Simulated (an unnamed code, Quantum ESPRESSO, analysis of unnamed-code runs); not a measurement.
# LiBr (Fm-3m):H_i (+1), one setting at a time

Aim: to see which settings move the highest mode of the displaced atoms of H_i in LiBr (Fm-3m) at charge +1, by how much and at what price.

Plane-wave PAW DFT in the unnamed code at the zone centre of each supercell. After a relaxation a few atoms at the defect (those nearest to its light atom or its centre) are displaced, the others held, and the harmonic modes are solved. Times come from shared hosts of several kinds and count the displaced-atom runs alone. These are calculated values, not measurements.

Starting site of the defect: bond centre, by Br. In the base set-up the atom that carries the highest mode (H) ends with Br at 1.70, Br at 1.71, Li at 2.37 and Li at 2.37 Å as nearest neighbours. The structures are local minima reached from one kind of start; other sites or distortions can lie lower, and none is compared here.

## 1. Size of the cell

Images of the defect overlap, and the zone centre samples the host's bands coarsely; both fade as cells grow, though unevenly, since the sampling depends on the cell's shape. All at PBE, 420 eV.

| host atoms (repeat) | highest modes (cm⁻¹) | highest lies on | atoms displaced | wall time × threads | note |
| --- | --- | --- | --- | --- | --- |
| 32 (9.5 Å) | 900, 807, 623 | H33, share 0.97 | 5 | 29 s × 4 |  |
| 54 (11.7 Å) | 983, 769, 645 | H55, share 0.98 | 5 | 2.5 min × 4 |  |
| 64 (11.0 Å) | 921, 788, 634 | H65, share 0.97 | 5 | 97 s × 4 |  |
| 90 (11.7 Å) | 956, 777, 650 | H91, share 0.97 | 5 | 3.4 min × 4 |  |
| 128 (15.6 Å) | 928, 774, 646 | H129, share 0.97 | 5 | 11 min × 4 |  |
| 250 (19.5 Å) | 912, 774, 648 | H251, share 0.97 | 5 | 79 min × 4 |  |

Over cells of 32 to 250 atoms the highest mode of the displaced atoms lies between 900 and 983 cm⁻¹, ends at 912 and is still moving by 17 cm⁻¹ between the last two steps. It doesn't move in one direction.

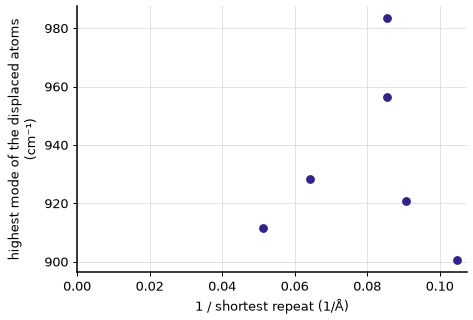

The highest mode of the displaced atoms against the inverse repeat of the cell.

## 2. Plane-wave cutoff

The host’s cell is kept, and all else is run anew at each cutoff; differences of energies settle sooner than total energies. 54 host atoms, PBE.

| cutoff (eV) | highest modes (cm⁻¹) | highest lies on | atoms displaced | wall time × threads | note |
| --- | --- | --- | --- | --- | --- |
| 340 | 991, 769, 644 | H55, share 0.98 | 5 | 3.3 min × 4 |  |
| 420 | 983, 769, 645 | H55, share 0.98 | 5 | 2.5 min × 4 |  |
| 520 | 983, 770, 644 | H55, share 0.98 | 5 | 80 s × 4 |  |
| 700 | 983, 770, 644 | H55, share 0.98 | 5 | 2.3 min × 4 |  |

Against the cutoff it is within about 10 cm⁻¹ of the last value from 340 eV on. The lowest cutoff compared, 340 eV, is off by 8 cm⁻¹.

## 3. Another program

The same cell of 54 host atoms and the same functional (PBE) in Quantum ESPRESSO 7.5, with its own relaxed host cell, other potentials and other cutoffs, and force constants from separate displaced runs.

| program, potentials | highest modes (cm⁻¹) | highest lies on | atoms displaced | wall time × threads | note |
| --- | --- | --- | --- | --- | --- |
| unnamed code, own PAW | 983, 769, 645 | H55, share 0.98 | 5 | 2.5 min × 4 |  |
| Quantum ESPRESSO, GBRV 1.5 PBE, 45 Ry | 1014, 769, 645 | H55, share 0.98 | 5 | – |  |
| Quantum ESPRESSO, PseudoDojo 0.4.1 SR PBE standard, 74 Ry | 986, 772, 647 | H55, share 0.98 | 5 | – |  |

The other program lies up to 31 cm⁻¹ from the unnamed code; potentials, lattice constants, where each relaxation ended and which atoms were displaced all go into that.

## 4. Number of displaced atoms

A local mode needs only the atoms that take part in it. 54 host atoms, PBE.

| asked for | highest modes (cm⁻¹) | highest lies on | atoms displaced | wall time × threads | note |
| --- | --- | --- | --- | --- | --- |
| 1 | 972, 764, 642 | H55, share 1.00 | 1 | 35 s × 4 |  |
| 2 | 974, 764, 643 | H55, share 1.00 | 2 | 65 s × 4 |  |
| 4 | 980, 767, 644 | H55, share 0.98 | 4 | 2.1 min × 4 |  |
| 5 | 983, 769, 645 | H55, share 0.98 | 5 | 2.5 min × 4 |  |
| 8 | 983, 769, 645 | H55, share 0.98 | 8 | 4.1 min × 4 |  |
| 14 | 990, 769, 645 | H55, share 0.96 | 14 | 7 min × 4 |  |

Against the number of displaced atoms the highest mode is within about 10 cm⁻¹ of the last value from 5 atoms on. The lower modes can settle later.

## 5. Results

* highest mode of the displaced atoms, largest cell compared (250 atoms, PBE): 912 cm⁻¹
* spread over the cutoffs: 8 cm⁻¹
* largest distance of the other program from the unnamed code: 31 cm⁻¹

**Reading.** Among the rows shown, the highest mode of the displaced atoms spans, largest first: the cell (size and shape) (83 cm⁻¹), program and potentials (31 cm⁻¹), the number of displaced atoms (18 cm⁻¹) and the cutoff (8 cm⁻¹). Each range rests on a few rows, one of which can set it, so near ranges are not ranked by this. Harmonic modes with the far atoms held. The modes aren't set against the host's spectrum here; a mode inside it is discrete only because the far atoms are held. 3 more set-ups of this series ran and are not shown (cutoff 280, functional lda, functional r2scan): failed, did not pass the tests of state used here, repeated a row, stood alone in its kind, or finished and is held back. With them the ranges can be wider and the order can change.

Wall times in the study that this comes from, which may hold more runs than are used here, on shared hosts:

| program | run | level | formula | atoms | charge | k-mesh | cutoff | hardware | runs | wall time |
| --- | --- | --- | --- | --- | --- | --- | --- | --- | --- | --- |
| unnamed code | relaxation of atoms | PBE | Li27HBr27 | 55 | +1 | 1×1×1 | 420 eV | 4 threads of Arm Neoverse V1 | 2 | 53 to 54 s each |
| unnamed code | SCF | PBE | LiBr | various | 0 | 1×1×1 to 2×2×2 | 420 eV | 4 threads of Arm Neoverse V1 | 4 | 7.8 to 14 s each |
| unnamed code | SCF and bands | PBE | LiBr | 2 | 0 | 9×9×9 | 420 eV | 4 threads of Arm Neoverse V1 | 4 | 0.63 to 0.73 s each |
| unnamed code | SCF, from a saved state | PBE | Li27HBr27 | 55 | +1 | 2×2×2 | 420 eV | 4 threads of Arm Neoverse V1 | 2 | 73 to 74 s each |
| unnamed code | SCF, from a saved state | PBE, spin-polarised | Li27HBr27 | 55 | 0 | 2×2×2 | 420 eV | 4 threads of Arm Neoverse V1 | 2 | 2.1 min each |
| unnamed code | write-host-input (post-processing) | PBE | LiBr | 2 | 0 | – | – | 4 threads of Arm Neoverse V1 | 2 | 0.23 to 0.25 s each |
| unnamed code | place-levels (post-processing) | PBE | Li27HBr27 | 55 | 0 | – | – | 4 threads of Arm Neoverse V1 | 4 | 0.06 to 0.19 s each |
| unnamed code | phonons of some atoms, from a saved state | PBE | Li27HBr27 | 55 | +1 | 1×1×1 | 420 eV | 4 threads of Arm Neoverse V1 | 6 | 35 s to 7 min each |
| unnamed code | SCF | PBE | LiBr | 2 to 250 | 0 | 1×1×1 to 9×9×9 | 420 eV | 4 threads of Arm Neoverse V2 | 4 | 0.26 s to 1.7 min each |
| unnamed code | cell relaxation | PBE | LiBr | 2 | 0 | 9×9×9 | 420 eV | 4 threads of Intel Xeon 6975P-C (Granite Rapids) | 1 | 0.5 s |
| unnamed code | SCF | PBE | LiBr | various | 0 | 1×1×1 to 9×9×9 | 420 eV to 700 eV | 4 threads of Intel Xeon 6975P-C (Granite Rapids) | 14 | 0.2 to 14 s each |
| unnamed code | DFPT phonons | PBEsol | LiBr | 2 | 0 | 8×8×8 | 420 eV | 4 threads of Arm Neoverse V2 | 1 | 5.5 s |
| unnamed code | relaxation of atoms | PBE | Li16HBr16 | 33 | +1 | 1×1×1 | 420 eV | 4 threads of Intel Xeon Platinum 8488C (Sapphire Rapids) | 1 | 11 s |
| unnamed code | SCF | PBE | LiBr | 2 to 90 | 0 | 1×1×1 to 9×9×9 | 420 eV | 4 threads of Intel Xeon Platinum 8488C (Sapphire Rapids) | 4 | 0.23 to 4.8 s each |
| unnamed code | SCF, from a saved state | PBE | Li16HBr16 | 33 | +1 | 1×1×1 | 420 eV | 4 threads of Intel Xeon Platinum 8488C (Sapphire Rapids) | 1 | 1.2 s |
| unnamed code | SCF, from a saved state | PBE, spin-polarised | Li16HBr16 | 33 | 0 | 1×1×1 | 420 eV | 4 threads of Intel Xeon Platinum 8488C (Sapphire Rapids) | 1 | 3.5 s |
| unnamed code | SCF and bands | PBE | LiBr | 2 | 0 | 9×9×9 | 420 eV | 4 threads of Intel Xeon Platinum 8488C (Sapphire Rapids) | 1 | 0.54 s |
| unnamed code | phonons of some atoms, from a saved state | PBE | Li16HBr16 | 33 | +1 | 1×1×1 | 420 eV | 4 threads of Intel Xeon Platinum 8488C (Sapphire Rapids) | 1 | 29 s |
| unnamed code | relaxation of atoms | PBE | Li64HBr64 | 129 | +1 | 1×1×1 | 420 eV | 4 threads of Intel Xeon Platinum 8259CL at 2.50GHz (Skylake/Cascade Lake) | 1 | 3.7 min |
| unnamed code | write-host-input (post-processing) | PBE | LiBr | 2 | 0 | – | – | 4 threads of Intel Xeon Platinum 8259CL at 2.50GHz (Skylake/Cascade Lake) | 1 | 0.4 s |
| unnamed code | SCF | PBE | LiBr | 2 | 0 | 4×4×4 | 420 eV | 4 threads of Intel Xeon Platinum 8259CL at 2.50GHz (Skylake/Cascade Lake) | 1 | 0.35 s |
| unnamed code | SCF, from a saved state | PBE | Li64HBr64 | 129 | +1 | 1×1×1 | 420 eV | 4 threads of Intel Xeon Platinum 8259CL at 2.50GHz (Skylake/Cascade Lake) | 1 | 27 s |
| unnamed code | SCF, from a saved state | PBE, spin-polarised | Li64HBr64 | 129 | 0 | 1×1×1 | 420 eV | 4 threads of Intel Xeon Platinum 8259CL at 2.50GHz (Skylake/Cascade Lake) | 1 | 1.8 min |
| unnamed code | SCF and bands | PBE | LiBr | 2 | 0 | 4×4×4 | 420 eV | 4 threads of Intel Xeon Platinum 8259CL at 2.50GHz (Skylake/Cascade Lake) | 1 | 0.7 s |
| unnamed code | place-levels (post-processing) | PBE | Li64HBr64 | 129 | 0 | – | – | 4 threads of Intel Xeon Platinum 8259CL at 2.50GHz (Skylake/Cascade Lake) | 1 | 0.31 s |
| unnamed code | phonons of some atoms, from a saved state | PBE | Li64HBr64 | 129 | +1 | 1×1×1 | 420 eV | 4 threads of Intel Xeon Platinum 8259CL at 2.50GHz (Skylake/Cascade Lake) | 1 | 11 min |
| unnamed code | SCF | PBE | LiBr | 2 to 54 | 0 | 1×1×1 to 9×9×9 | 340 eV | 4 threads of Arm Neoverse N1 | 2 | 0.4 to 4 s each |
| unnamed code | relaxation of atoms | PBE | Li27HBr27 | 55 | +1 | 1×1×1 | 340 eV | 4 threads of Arm Neoverse N1 | 1 | 65 s |
| unnamed code | write-host-input (post-processing) | PBE | LiBr | 2 | 0 | – | – | 4 threads of Arm Neoverse N1 | 2 | 0.33 to 0.34 s each |
| unnamed code | SCF and bands | PBE | LiBr | 2 | 0 | 3×3×3 to 6×6×6 | 340 eV | 4 threads of Arm Neoverse N1 | 2 | 0.65 to 1.1 s each |
| unnamed code | SCF, from a saved state | PBE | Li27HBr27 | 55 | +1 | 2×2×2 | 340 eV | 4 threads of Arm Neoverse N1 | 1 | 1.8 min |
| unnamed code | SCF, from a saved state | PBE, spin-polarised | Li27HBr27 | 55 | 0 | 2×2×2 | 340 eV | 4 threads of Arm Neoverse N1 | 1 | 3 min |
| unnamed code | place-levels (post-processing) | PBE | Li27HBr27 | 55 | 0 | – | – | 4 threads of Arm Neoverse N1 | 2 | 0.09 to 0.24 s each |
| unnamed code | phonons of some atoms, from a saved state | PBE | Li27HBr27 | 55 | +1 | 1×1×1 | 340 eV | 4 threads of Arm Neoverse N1 | 1 | 3.3 min |
| unnamed code | relaxation of atoms | PBE | Li27HBr27; Li45HBr45; Li32HBr32 | 55 to 91 | +1 | 1×1×1 | 420 eV to 700 eV | 4 threads of Intel Xeon 6975P-C (Granite Rapids) | 4 | 31 to 92 s each |
| unnamed code | SCF and bands | PBE | LiBr | 2 | 0 | 3×3×3 to 9×9×9 | 420 eV to 700 eV | 4 threads of Intel Xeon 6975P-C (Granite Rapids) | 6 | 0.37 to 0.91 s each |
| unnamed code | SCF, from a saved state | PBE | Li27HBr27; Li45HBr45; Li32HBr32 | 55 to 91 | +1 | 1×1×1 to 2×2×2 | 420 eV to 700 eV | 4 threads of Intel Xeon 6975P-C (Granite Rapids) | 4 | 2.9 to 72 s each |
| unnamed code | SCF, from a saved state | PBE, spin-polarised | Li27HBr27; Li45HBr45; Li32HBr32 | 55 to 91 | 0 | 1×1×1 to 2×2×2 | 420 eV to 700 eV | 4 threads of Intel Xeon 6975P-C (Granite Rapids) | 4 | 10 s to 2.4 min each |
| unnamed code | place-levels (post-processing) | PBE | Li27HBr27; Li45HBr45; Li32HBr32 | 55 to 91 | 0 | – | – | 4 threads of Intel Xeon 6975P-C (Granite Rapids) | 6 | 0.04 to 0.14 s each |
| unnamed code | phonons of some atoms, from a saved state | PBE | Li27HBr27; Li45HBr45; Li32HBr32 | 55 to 91 | +1 | 1×1×1 | 420 eV to 700 eV | 4 threads of Intel Xeon 6975P-C (Granite Rapids) | 4 | 80 s to 3.4 min each |
| unnamed code | relaxation of atoms | PBE | Li125HBr125 | 251 | +1 | 1×1×1 | 420 eV | 4 threads of Arm Neoverse V2 | 1 | 26 min |
| unnamed code | write-host-input (post-processing) | PBE | LiBr | 2 | 0 | – | – | 4 threads of Arm Neoverse V2 | 2 | 0.21 to 0.22 s each |
| unnamed code | SCF, from a saved state | PBE | Li125HBr125 | 251 | +1 | 1×1×1 | 420 eV | 4 threads of Arm Neoverse V2 | 1 | 3.1 min |
| unnamed code | SCF, from a saved state | PBE, spin-polarised | Li125HBr125 | 251 | 0 | 1×1×1 | 420 eV | 4 threads of Arm Neoverse V2 | 1 | 15 min |
| unnamed code | SCF and bands | PBE | LiBr | 2 | 0 | 5×5×5 | 420 eV | 4 threads of Arm Neoverse V2 | 1 | 0.52 s |
| unnamed code | place-levels (post-processing) | PBE | Li125HBr125 | 251 | 0 | – | – | 4 threads of Arm Neoverse V2 | 1 | 0.35 s |
| unnamed code | DFPT phonons | PBE | LiBr | 2 | 0 | 7×7×7 | 420 eV | 4 threads of Arm Neoverse V2 | 1 | 4.8 s |
| unnamed code | phonons of some atoms, from a saved state | PBE | Li125HBr125 | 251 | +1 | 1×1×1 | 420 eV | 4 threads of Arm Neoverse V2 | 1 | 79 min |
| unnamed code | write-host-input (post-processing) | PBE | LiBr | 2 | 0 | – | – | 4 threads of Intel Xeon 6975P-C (Granite Rapids) | 4 | 0.16 to 0.2 s each |

Each time is that of one step. Some steps read the files of earlier runs, which need not all be listed here.

[Hosts, paths, dates, database ids (printed as entryN), source tags and the programs' standing remarks are cut or masked in the printed files.]
